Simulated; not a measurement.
## SiO2 (P3_221):Cl_O, thermodynamic levels from a 72-atom cell

Aim: at which Fermi levels does Cl_O in SiO2 (P3_221) change its charge? The model is a cell of 72 host atoms with 1 O taken out and 1 Cl put in.

Method: place-levels on PBEsol runs: charge-transition levels and formation energies with image-charge correction and potential alignment at the atomic sites; PAW set soft_1.

## (1) The structure

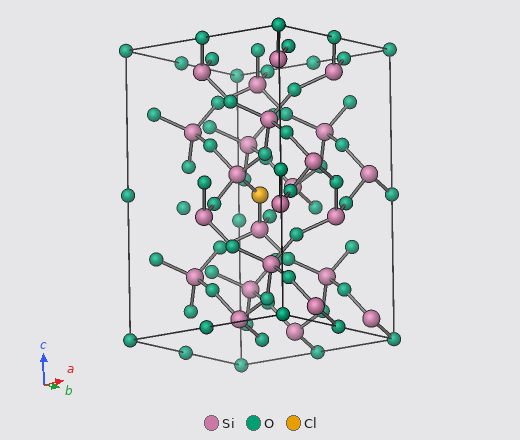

The cell as given, slightly off an axis (silicon pink, oxygen teal, chlorine orange). Bonds to atoms that aren't drawn are left out. Some periodic images of atoms are drawn too.

The cell holds 72 atoms: 24 Si, 47 O and 1 Cl. Its edges and angles: a = 9.896 Å, b = 9.896 Å, c = 10.882 Å, α = 90.0°, β = 90.0°, γ = 120.0°. It derives from SiO2 (space group P3_221). Nearest the centre at fractional (0.294, 0.427, 0.441): Cl5 at 0.00 Å, Si11 at 1.62 Å, Si21 at 1.62 Å, O17 at 2.63 Å, O7 at 2.64 Å, O25 at 2.64 Å, O27 at 2.65 Å, O4 at 2.67 Å.

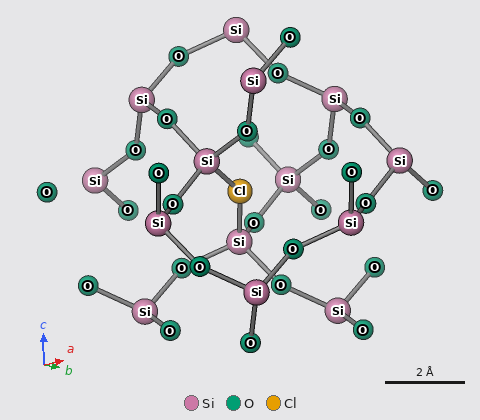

The atoms within 5 Å of the centre. Bonds to atoms that aren't drawn are left out.

Structure file:

```xyz
72
Lattice="9.8965 0.0000 0.0000 -4.9482 8.5706 0.0000 0.0000 0.0000 10.8825" Properties=species:S:1:pos:R:3 pbc="T T T"
Si   -1.1635    2.0152    1.8137
Si    1.3106    2.2701    0.0000
Si    2.3270    0.0000    3.6275
O    -1.0939    3.1405    2.9817
Cl    0.7926    3.6624    4.7954
O     0.3013    1.7677    1.1679
O     1.3802    1.1448    4.2733
O     2.7754    2.5176    0.6458
O     3.2668    0.6229    2.4595
Si   -1.1635    2.0152    7.2550
Si    1.3106    2.2701    5.4412
Si    2.3270    0.0000    9.0687
O    -1.0939    3.1405    8.4229
O     0.7926    3.6624   10.2367
O     0.3013    1.7677    6.6092
O     1.3802    1.1448    9.7145
O     2.7754    2.5176    6.0870
O     3.2668    0.6229    7.9008
Si   -3.6376    6.3005    1.8137
Si   -1.1635    6.5554    0.0000
Si   -0.1471    4.2853    3.6275
O    -3.5680    7.4258    2.9817
O    -1.6815    7.9477    4.7954
O    -2.1728    6.0530    1.1679
O    -1.0939    5.4301    4.2733
O     0.3013    6.8029    0.6458
O     0.7926    4.9082    2.4595
Si   -3.6376    6.3005    7.2550
Si   -1.1635    6.5554    5.4412
Si   -0.1471    4.2853    9.0687
O    -3.5680    7.4258    8.4229
O    -1.6815    7.9477   10.2367
O    -2.1728    6.0530    6.6092
O    -1.0939    5.4301    9.7145
O     0.3013    6.8029    6.0870
O     0.7926    4.9082    7.9008
Si    3.7848    2.0152    1.8137
Si    6.2589    2.2701    0.0000
Si    7.2752    0.0000    3.6275
O     3.8543    3.1405    2.9817
O     5.7409    3.6624    4.7954
O     5.2495    1.7677    1.1679
O     6.3284    1.1448    4.2733
O     7.7236    2.5176    0.6458
O     8.2150    0.6229    2.4595
Si    3.7848    2.0152    7.2550
Si    6.2589    2.2701    5.4412
Si    7.2752    0.0000    9.0687
O     3.8543    3.1405    8.4229
O     5.7409    3.6624   10.2367
O     5.2495    1.7677    6.6092
O     6.3284    1.1448    9.7145
O     7.7236    2.5176    6.0870
O     8.2150    0.6229    7.9008
Si    1.3106    6.3005    1.8137
Si    3.7848    6.5554    0.0000
Si    4.8011    4.2853    3.6275
O     1.3802    7.4258    2.9817
O     3.2668    7.9477    4.7954
O     2.7754    6.0530    1.1679
O     3.8543    5.4301    4.2733
O     5.2495    6.8029    0.6458
O     5.7409    4.9082    2.4595
Si    1.3106    6.3005    7.2550
Si    3.7848    6.5554    5.4412
Si    4.8011    4.2853    9.0687
O     1.3802    7.4258    8.4229
O     3.2668    7.9477   10.2367
O     2.7754    6.0530    6.6092
O     3.8543    5.4301    9.7145
O     5.2495    6.8029    6.0870
O     5.7409    4.9082    7.9008
```

The host's dielectric constants go in as inputs: (2.49, 2.49, 2.52) for the electrons alone, (4.63, 4.63, 4.85) with the ions, from a response run on this crystal (DFPT, PBEsol) at that run's own cell.

The cell's shortest repeat is 9.9 Å.

## (2) Charge states

A transition level is the Fermi level at which two charge states cost the same, so each charge needs its own total energy, at its own relaxed structure.

Each atom starts 0.05 Å or so off its site in a random direction. Forces are taken at one point at (¼, ¼, ¼). The cell holds 1 electron fewer than the neutral one, with a uniform background that keeps it neutral on the whole.

The sampling was tested on the host first: at the k-points planned (1x1x1 shifted 0.25 0.25 0.25) its energy lies 0.000 eV an atom from the dense-mesh value, under the bound of 0.02 eV set for this test; that bounds the host's error, not the defect's.

One state's input; the others differ in charge, spin, start and seed, and in occupations where the table says so.

qp1.relax/input.yaml

```yaml
crystal:
  lattice:
    - [4.94823701, 0.0, 0.0]
    - [-2.4741185, 4.28529895, 0.0]
    - [0.0, 0.0, 5.44124108]
  atoms:
    - { symbol: Si, position: [0.0, 0.47026278, 0.33333333] }
    - { symbol: Si, position: [0.52973722, 0.52973722, 0.0] }
    - { symbol: Si, position: [0.47026278, 0.0, 0.66666667] }
    - { symbol: O, position: [0.14535761, 0.73286517, 0.54798097] }
    - { symbol: O, position: [0.58750755, 0.85464239, 0.8813143] }
    - { symbol: O, position: [0.26713483, 0.41249245, 0.21464764] }
    - { symbol: O, position: [0.41249245, 0.26713483, 0.78535236] }
    - { symbol: O, position: [0.85464239, 0.58750755, 0.1186857] }
    - { symbol: O, position: [0.73286517, 0.14535761, 0.45201903] }
  supercell: [2, 2, 2]
  defects: [{ substitution: { at: 4, symbol: Cl } }]
total_charge: 1
basis:
  ecutwfc: 420
  xc_grid: 2
hamiltonian:
  xc: pbesol
  pseudopotentials: { kind: paw, paw: { folder: soft_1 }, xc_functional: pbe }
kpoints:
  mp_grid: { grid: [1, 1, 1], shift: [0.25, 0.25, 0.25] }
scf:
  occupations: { method: fixed }
  max_iter: 80
output:
  forces: true
  charged_corrections: { epsilon: [2.49, 2.49, 2.52], static_epsilon: [4.63, 4.63, 4.85] }
relax:
  f_tol: 0.02
  max_steps: 80
  random_displacement: { amplitude: 0.05, seed: 6291 }
checkpoint:
  write: "../qp1.relax.run"
  compress: false
  write_wavefunctions: true
  write_every: 100000
```

Launch:

```bash
$ dft run input.yaml --threads 4 --pin off --max-ram 7536MiB --backend cpu --events-out ev --progress --plain --runs-dir out
```

Defect states can disperse in a cell of this size, so the energy is taken again at a 2×2×2 shifted mesh, on the relaxed structure.

The run of this state that the levels use, under PBEsol:

qp1.point/input.yaml

```yaml
crystal:
  checkpoint: "../qp1.relax.run"
  host: checkpoint
total_charge: 1
basis:
  ecutwfc: 420
  xc_grid: 2
hamiltonian:
  xc: pbesol
  pseudopotentials: { kind: paw, paw: { folder: soft_1 }, xc_functional: pbe }
kpoints:
  mp_grid: { grid: [2, 2, 2], shift: [0.5, 0.5, 0.5] }
scf:
  occupations: { method: fermi_dirac, width: 0.01 }
  max_iter: 80
output:
  forces: true
  eigenvalues: true
  charged_corrections:
    epsilon: [2.49, 2.49, 2.52]
    static_epsilon: [4.63, 4.63, 4.85]
    defect_position: [0.293754, 0.427321, 0.440657]
  eigenstates: { localisation: true }
  populations: true
  band_densities: [{ bands: [v1, v1] }, { bands: [c1, c1] }]
  write_density: true
  write_potential: true
  volumetric_format: npy
  elf: true
checkpoint:
  read: "../qp1.relax.run"
  write: "../qp1.point.run"
  compress: false
  write_wavefunctions: false
  write_every: 100000
```

Relaxations under PBEsol at one point at (¼, ¼, ¼); times on 4 threads of Arm Neoverse V1, shared host:

| charge | moment (μB) | occupations | outcome | steps | largest displacement against the far atoms (Å) | time |
| --- | --- | --- | --- | --- | --- | --- |
| 0 | 1 | fixed | converged | 18 | 1.12 | 7.1 min |
| +1 | 0 | fixed | converged | 8 | 0.53 | 99 s |

Single points under PBEsol at a 2×2×2 shifted mesh; times on 4 threads of Arm Neoverse V1, shared host:

| charge | moment (μB) | occupations | outcome | time |
| --- | --- | --- | --- | --- |
| 0 | 1 | fermi-dirac | converged | 3.1 min |
| +1 | 0 | fermi-dirac | converged | 81 s |

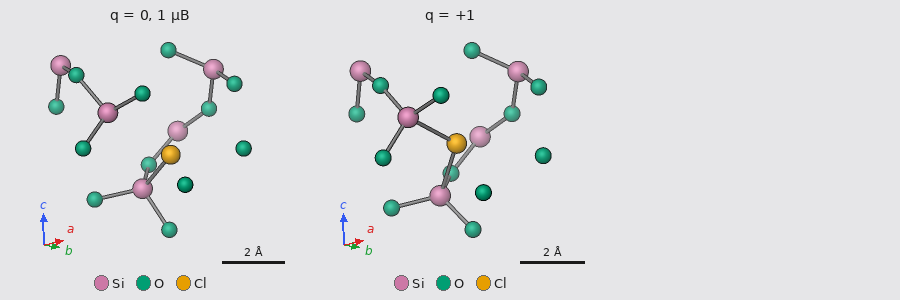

The structures near the centre after relaxation with PBEsol, by charge. Bonds to atoms that aren't drawn are left out.

Distances (Å) from Cl5 to the nearest atoms after relaxation with PBEsol:

| charge | moment (μB) | 1. | 2. | 3. | 4. | 5. | 6. |
| --- | --- | --- | --- | --- | --- | --- | --- |
| 0 | 1 | Si 2.05 | Si 2.60 | O 2.75 | O 2.79 | O 2.88 | O 2.96 |
| +1 | 0 | Si 2.15 | Si 2.18 | O 2.77 | O 2.85 | O 2.89 | O 2.99 |

## (3) Levels against the band edges, PBEsol

A charged cell interacts with its images and the background, and its potential has another zero than the host's. place-levels removes the first by a point-charge model, screened by the static dielectric constant since the ions have relaxed around the charge, and the second by comparing potentials at atoms far from the defect.

The host is a run of the defect-free crystal in the same cutoffs, grids and k-points, so that basis and sampling errors cancel in part in the differences. Its band edges come from a run of the primitive cell that searches the zone for them. The host is run in a cell of 18 atoms on a matching mesh. Chemical potentials are energies per atom of O (O2 molecule) and Cl (Cl2 molecule), run with the same functional and cutoff.

levels.point.yaml

```yaml
host:
  run: host.point.run
  levels_from: { run: edges.point.run }
states: [q0_M1.point.run, qp1.point.run]
geometry_from:
  q0_M1.point.run: q0_M1.relax.run
  qp1.point.run: qp1.relax.run
  host.point.run: host.relax.run
chemical_potentials:
  O:
    energy: -558.291301
    dataset: <sha256 of the dataset>
  Cl:
    energy: -1060.712045
    dataset: "<sha256 of the dataset>"
epsilon: [2.49, 2.49, 2.52]
static_epsilon: [4.63, 4.63, 4.85]
vertical:
  - { from: qp1.point.run, to: qp1.point_neutral.run }
```

Launch:

```bash
$ dft place-levels levels.point.yaml -- --threads 4 --pin off --max-ram 7536MiB
```

Numbers of over 12 decimals in the logs are rounded to 6 here.

The log of the run:

```text
[... repeated set-up lines and file paths are left out, and long positions are rounded to six places ...]
(+1/0) 4.617 eV above the valence edge, 1.104 eV under the conduction edge
formation energy of charge +1: +1.364 eV with the Fermi level at the valence edge
formation energy of charge 0: +5.981 eV with the Fermi level at the valence edge
vertical +1 to 0: no energy, since no alignment is typed
  the change from vertical[0].from (qp1.point.run) to vertical[0].to (qp1.point_neutral.run): by its potential at epsilon [2.49, 2.49, 2.52] it stands at 0.259 0.400 0.420, with an rms radius of about 4.7 Å (2.2 2.9 3.0 Å across the planes of the cell's [...]
  edges by pbesol of host.levels_from (edges.point.run), its mesh sampled to repeats of 27.21 Å (the valence edge +0.040 eV and the conduction edge -0.390 eV from those of the host's own run), gap 5.722 eV; the host is sampled to repeats of 19.79 Å
  the defect's cells are sampled to repeats of 19.79 Å, like sampling
  charge +1: -42422.3201 eV with its correction of +0.537 eV, at epsilon [4.63, 4.63, 4.85], aligned at sites: +0.0900 eV, mean over 36 atomic sites at or beyond 4.95 Å from the defect at [0.2938, 0.4273, 0.4407], with -0.002172 for the charge's moments and [...]
  charge 0: +0.000 eV for its dipole among its images, +0.000 omitted
  of states[1] (qp1.point.run): it parts from the run at its places by a charge that spreads by about 2.9 Å along one vector (1.5 Å or more is wide), by its potential at epsilon [2.49, 2.49, 2.52], taken for that of held ions (one typed too small widens it), [...]
  of states[0] (q0_M1.point.run): its displacements don't fall off away from the defect: farther atoms stand 0.094 Å off the host's places. [...]
  of vertical[0].from (qp1.point.run): its displacements don't fall off away from the defect: farther atoms stand 0.065 Å off the host's places. [...]
  of vertical[0].to (qp1.point_neutral.run): its displacements don't fall off away from the defect: farther atoms stand 0.065 Å off the host's places. [...]
```

Run time: 0.23 s. Hardware: 4 threads of Arm Neoverse V1, shared host.

Levels between the charges placed, in eV above the valence top:

|  | gap (eV) | (+1/0) |
| --- | --- | --- |
| PBEsol | 5.72 | 4.62 |

Corrections by state:

| charge | moment (μB) | image terms and alignment (eV) | band filling (eV) | ε used | over the lowest of its charge, as the program ranks them, band filling apart (eV) |
| --- | --- | --- | --- | --- | --- |
| +1 | 0.0 | 0.537 | - | principal values (4.63, 4.63, 4.85) | 0.000 |
| 0 | 1.0 | 0.000 | - | - | 0.000 |

The charged structures listed were also run neutral, and place-levels reads from each pair, by the potential or the spins, how wide the charge is by which they differ; that can be the carrier of either run.

| charge | rms radius (Å) | spread where it is widest against the cell (Å) | wide from (Å) | reading |
| --- | --- | --- | --- | --- |
| +1 | 4.7 | 2.86 | 1.48 | wide |

The neutral runs of these pairs need not share the spin of the lowest neutral state, and very wide values only mean spread over the cell.

From the program's caveats on the states, each cut to its opening words:

- charge +1: it parts from the run at its places by a charge that spreads by about 2.9 Å along one vector (1.5 Å or more is wide), by its potential at epsilon [2.49, 2.49, [...]
- charge +1: its displacements don't fall off away from the defect: farther atoms stand 0.065 Å off the host's places
- charge 0 (1 μB): its displacements don't fall off away from the defect: farther atoms stand 0.094 Å off the host's places
- charge 0 (1 μB): flagged: stability check not made

The host's formation energy from the elements is -2.850 eV per atom; it sets how far the chemical potentials can move.

Limit set by the element alone; other compounds of these elements are not counted. Chemical potentials from the elements' reference states: O 0.00 eV, Si -8.55 eV, Cl 0.00 eV. Formation energy by charge state (O-rich; gap 5.72 eV):

| charge | at valence top (eV) | at conduction bottom (eV) | correction included (eV) |
| --- | --- | --- | --- |
| +1 | 1.36 | 7.09 | 0.54 |
| 0 | 5.98 | 5.98 | 0.00 |

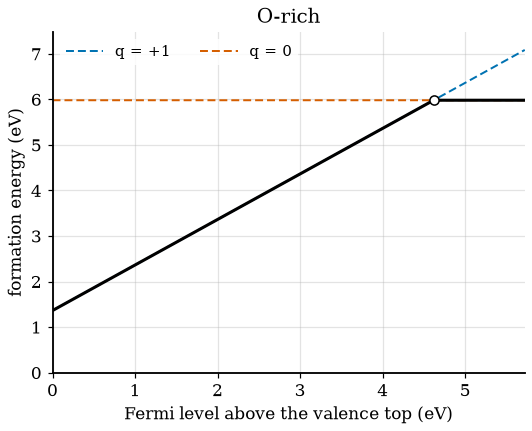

Formation energy against Fermi level; the thick line follows the lowest charge state and circles mark the transition levels.

Limit set by the element alone; other compounds of these elements are not counted. Chemical potentials from the elements' reference states: Si 0.00 eV, O -4.27 eV, Cl 0.00 eV. Formation energy by charge state (Si-rich; gap 5.72 eV):

| charge | at valence top (eV) | at conduction bottom (eV) | correction included (eV) |
| --- | --- | --- | --- |
| +1 | -2.91 | 2.81 | 0.54 |
| 0 | 1.71 | 1.71 | 0.00 |

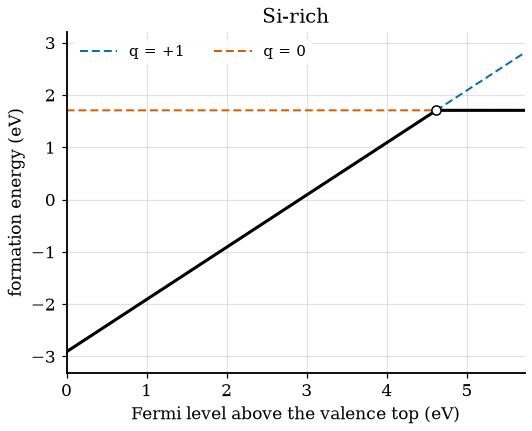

Formation energy against Fermi level; the thick line follows the lowest charge state and circles mark the transition levels.

## (4) Effect of the sampling

The relaxations' own energies give the levels at their sampling, for comparison.

levels.relax_mesh.yaml

```yaml
host:
  run: host.relax.run
  levels_from: { run: edges.relax.run }
states: [q0_M1.relax.run, qp1.relax.run]
chemical_potentials:
  O:
    energy: -558.291301
    dataset: <sha256 of the dataset>
  Cl:
    energy: -1060.712045
    dataset: "<sha256 of the dataset>"
```

Launch:

```bash
$ dft place-levels levels.relax_mesh.yaml -- --threads 4 --pin off --max-ram 7536MiB
```

The log of the run:

```text
(+1/0) 4.621 eV above the valence edge, 1.101 eV under the conduction edge
formation energy of charge +1: +1.363 eV with the Fermi level at the valence edge
formation energy of charge 0: +5.984 eV with the Fermi level at the valence edge
  edges by pbesol of host.levels_from (edges.relax.run), its mesh sampled to repeats of 27.21 Å (the valence edge +0.052 eV and the conduction edge -0.810 eV from those of the host's own run), gap 5.722 eV; the host is sampled to repeats of 14.71 Å
[... the lines on each state left out ...]
```

It took 0.09 s on 4 threads.

Levels between neighbouring charges, in eV above the valence top:

|  | gap (eV) | (+1/0) |
| --- | --- | --- |
| one point at (¼, ¼, ¼) | 5.72 | 4.62 |
| a 2×2×2 shifted mesh | 5.72 | 4.62 |

Going from one point at (¼, ¼, ¼) to a 2×2×2 shifted mesh moves the levels that carry no band-filling term by up to 0.00 eV and formation energies against the elements by up to 0.00 eV.

## (5) Levels against the band edges, r2SCAN

r2SCAN on the same structure is run to see how far the result rests on the functional, though not on the errors that semilocal functionals share; the sampling changes too, to one point at (¼, ¼, ¼), so differences hold both changes.

qp1.r2scan/input.yaml

```yaml
crystal:
  checkpoint: "../qp1.relax.run"
  host: checkpoint
total_charge: 1
basis:
  ecutwfc: 500
  xc_grid: 2
hamiltonian:
  xc: r2scan
  pseudopotentials: { kind: paw, paw: { folder: soft_1 } }
kpoints:
  mp_grid: { grid: [1, 1, 1], shift: [0.25, 0.25, 0.25] }
scf:
  occupations: { method: fermi_dirac, width: 0.01 }
  max_iter: 80
output:
  forces: true
  eigenvalues: true
  charged_corrections:
    epsilon: [2.49, 2.49, 2.52]
    static_epsilon: [4.63, 4.63, 4.85]
    defect_position: [0.293754, 0.427321, 0.440657]
  eigenstates: { localisation: true }
  populations: true
  band_densities: [{ bands: [v1, v1] }, { bands: [c1, c1] }]
  write_density: true
  write_potential: true
  volumetric_format: npy
checkpoint:
  write: "../qp1.r2scan.run"
  compress: false
  write_wavefunctions: false
  write_every: 100000
```

It took 39 s on 4 threads; peak memory 2.1 GiB.

levels.r2scan.yaml

```yaml
host:
  run: host.r2scan.run
  levels_from: { run: edges.r2scan.run }
states: [q0_M1.r2scan.run, qp1.r2scan.run]
geometry_from:
  q0_M1.r2scan.run: q0_M1.relax.run
  qp1.r2scan.run: qp1.relax.run
  host.r2scan.run: host.relax.run
chemical_potentials:
  O:
    energy: -565.989614
    dataset: <sha256 of the dataset>
  Cl:
    energy: -1083.515636
    dataset: "<sha256 of the dataset>"
```

Launch:

```bash
$ dft place-levels levels.r2scan.yaml -- --threads 4 --pin off --max-ram 7536MiB
```

The log of the run:

```text
Error: geometry_from (host.relax.run): name the neutral relaxation on whose last places the host stands, to 0.0002 Å
```

It took 0.04 s on 4 threads.

The input was rejected at the start.

The program's message: “Error: geometry_from (host.relax.run): name the neutral relaxation on whose last places the host stands, to 0.0002 Å”

## (6) A changed set-up

In this try the input is made faulty on purpose, to show what that does.

A choice is tested by changing it alone.

levels.try0.yaml is levels.point.yaml with these lines changed:

```diff
-epsilon: [2.49, 2.49, 2.52]
-static_epsilon: [4.63, 4.63, 4.85]
+epsilon: 1.0001
+static_epsilon: 1.0001
```

Launch:

```bash
$ dft place-levels levels.try0.yaml -- --threads 4 --pin off --max-ram 7536MiB
```

The log of the run:

```text
(+1/0) 3.546 eV above the valence edge, 2.176 eV under the conduction edge
formation energy of charge +1: +2.436 eV with the Fermi level at the valence edge
formation energy of charge 0: +5.981 eV with the Fermi level at the valence edge
vertical +1 to 0: no energy, since no alignment is typed
[...]
[... the lines on each state left out ...]
```

Run time: 0.22 s. Hardware: 4 threads of Arm Neoverse V1, shared host.

The change: no screening of the image charge.

Levels in eV above the valence top; the changed ones are not the defect's:

|  | gap (eV) | (+1/0) |
| --- | --- | --- |
| changed | 5.72 | 3.55 |
| as set up | 5.72 | 4.62 |

The largest shift is 1.07 eV.

## (7) Another choice

A choice is tested by changing it alone.

levels.try1.yaml is levels.point.yaml with these lines changed:

```diff
-epsilon: [2.49, 2.49, 2.52]
-static_epsilon: [4.63, 4.63, 4.85]
+epsilon: 3.32
+static_epsilon: 6.25
```

Launch:

```bash
$ dft place-levels levels.try1.yaml -- --threads 4 --pin off --max-ram 7536MiB
```

The log of the run:

```text
(+1/0) 4.691 eV above the valence edge, 1.031 eV under the conduction edge
formation energy of charge +1: +1.290 eV with the Fermi level at the valence edge
formation energy of charge 0: +5.981 eV with the Fermi level at the valence edge
vertical +1 to 0: no energy, since no alignment is typed
[...]
[... the lines on each state left out ...]
```

It took 0.22 s on 4 threads of Arm Neoverse V1, shared host.

The change: single dielectric constants in place of the tensors, a third over their means.

Levels in eV above the valence top; the changed ones are not the defect's:

|  | gap (eV) | (+1/0) |
| --- | --- | --- |
| changed | 5.72 | 4.69 |
| as set up | 5.72 | 4.62 |

The largest shift is 0.07 eV.

## (8) What came out

| Item | Value |
| --- | --- |
| gap of the host | 5.72 eV (PBEsol) |
| level (plus 1/0) | 4.62 eV above the valence top |
| lowest of the charges placed, just above the valence top (0.02 eV) | +1 |
| lowest of the charges placed, just below the conduction bottom (0.02 eV) | 0 |
| lowest formation energy at mid-gap of the charges run, O-rich | 4.22 eV |
| lowest formation energy at mid-gap of the charges run, Si-rich | -0.05 eV |

Of the charges placed (0 and +1), the lowest changes at 4.62 eV (+1/0) above the valence top, in a gap of 5.72 eV. Charges above +1 and below 0 were not placed, so these runs say nothing of levels that involve them. States placed: +1 at 0 μB; 0 at 1 μB. Other spin states or structures, where not listed, weren't placed. At charge 0 the atom put in ends up to 1.1 Å from its starting place, so the name tells the start alone and the levels can join different sites. Cl is taken at its element; compounds, which aren't counted here, bound the chemical potentials and would shift these formation energies. Going from one point at (¼, ¼, ¼) to a 2×2×2 shifted mesh moves the levels that carry no band-filling term by up to 0.00 eV and formation energies against the elements by up to 0.00 eV. Keep in mind: PBEsol makes the gap too small and tends to spread out bound carriers; where a gas molecule sets a chemical potential or the host's formation energy, its binding is uncorrected.

[Logs are printed without paths, hosts, clocks, repeated set-up lines and the standing remarks that a program may print on its own settings, such as how far it seeks lower states.]

[Hosts, paths, dates, database ids (printed as entryN), source tags and the programs' standing remarks are cut or masked in the printed files.]

[Where a table of states has a column of steps, it counts the stored structures, which are thinned; the runs took as many ionic steps or more.]

[A defect's name tells the site on which it was built; relaxed atoms can leave that site.]

[For some hosts the program warned that the k-mesh of the response run may be too coarse for force constants and the static dielectric constant; such warnings are not shown here.]
